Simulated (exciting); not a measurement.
# X-ray absorption near the Mg K edge of MgI₂ from the Bethe–Salpeter equation

MgI₂, trigonal, space group P3̄m1 (No. 164), a = 4.140 Å and c = 6.880 Å. The absorbing Mg atom has six I at 2.94 Å as nearest neighbours. The all-electron program exciting solved the Bethe–Salpeter equation for the Mg K edge on PBE bands, with 35 empty bands on 4 × 4 × 2 k-points and a Lorentzian half width of 0.45 eV. One curve leaves out the interaction between the excited electron and the core hole.

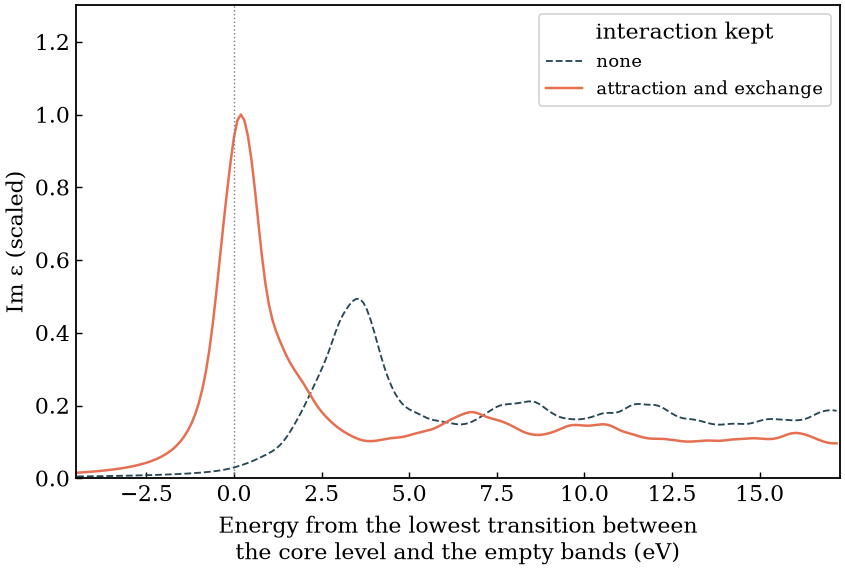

In the range drawn the curve without any interaction is highest at 3.5 eV, the one with the full interaction at 0.2 eV. Of the absorption drawn, the part below 3 eV rises from 15 to 54 %: the attraction between the electron and the hole moves weight down. The first bright line lies 0.4 eV below the plot's zero, too little on such a mesh to tell whether the core hole binds the electron. On 32 k-points such energies aren't converged. Leaving out the exchange part of the interaction changes the curve by at most 2 % of its height. Small wiggles at higher energy come partly from the coarse mesh. Absolute edge energies aren't given, since Kohn–Sham levels miss them by far.

Unless a measurement is named, the values are calculated.

Measured cost of this study's runs, whether or not they are used above (exciting, PBE, LAPW, MgI2, 3 atoms, k-mesh 4×4×2), on shared hosts:

| run | empty bands | hardware | runs | wall time |
| --- | --- | --- | --- | --- |
| SCF | – | 2 MPI ranks of Arm Neoverse V2 | 2 | 24 s each |
| core-level BSE | 35 | 2 MPI ranks of Arm Neoverse V2 | 1 | 18 min |
| independent-particle core spectrum, from stored matrix elements | 35 | 2 threads of Arm Neoverse V2 | 1 | 1.5 s |
| core-level BSE without exchange, from stored matrix elements | 35 | 2 threads of Arm Neoverse V2 | 1 | 10 s |

Each time is that of one step. Some steps read the files of earlier runs, which need not all be listed here.
